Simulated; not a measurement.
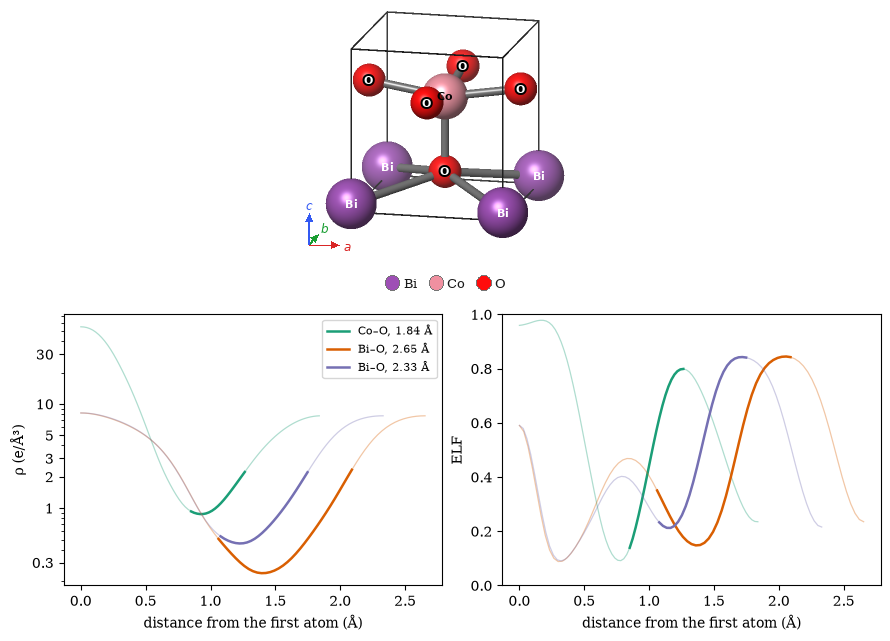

The picture shows: CoBiO3. Valence pseudo-density and ELF along straight lines between neighbouring atoms. Thin, pale parts lie inside the atomic spheres. The structure is drawn too.

Space group P4mm; a structure from a database of computed crystals, not necessarily the ambient phase; not relaxed (largest force 0.5 eV/Å); computed pressure about 11 GPa in this cell; the program warned that a starting moment wasn't kept; spin-polarised, but the moments vanished.

The calculation used an electronic-structure code, the program Kohn-Sham DFT of a periodic cell, PBE, built-in PAW.

In a PAW calculation such maps are meaningful between the atoms, not at the nuclei.

What can be read from the curves?

Answer. Co–O (1.84 Å): the density is about 0.88 e/Å³ at the midpoint; the ELF peaks at about 0.80 in the valence shell of O, 0.6 Å from its nucleus, and is about 0.25 at the midpoint: no localised pair shows between them.
Bi–O (2.65 Å): the density is about 0.25 e/Å³ at the midpoint; the ELF is about 0.15 at the midpoint (no localised pair shows between them).
Bi–O (2.33 Å): ρ is about 0.47 e/Å³ halfway; the ELF peaks at about 0.85 in the valence shell of O, 0.6 Å from its nucleus, and drops to about 0.20 between the two atoms (no shared electron pair shows on this line).

Timing: the PBE single point behind this (5 atoms in its input) needed 16 s of wall time on 2 threads of Arm Neoverse V2, with a peak memory of 0.45 GiB. Launch command: `dft run input.yaml --threads 2 --pin off --max-ram 5120MiB --backend cpu --events-out ev --progress --plain --runs-dir out`. The host was shared, and the program was a development build.
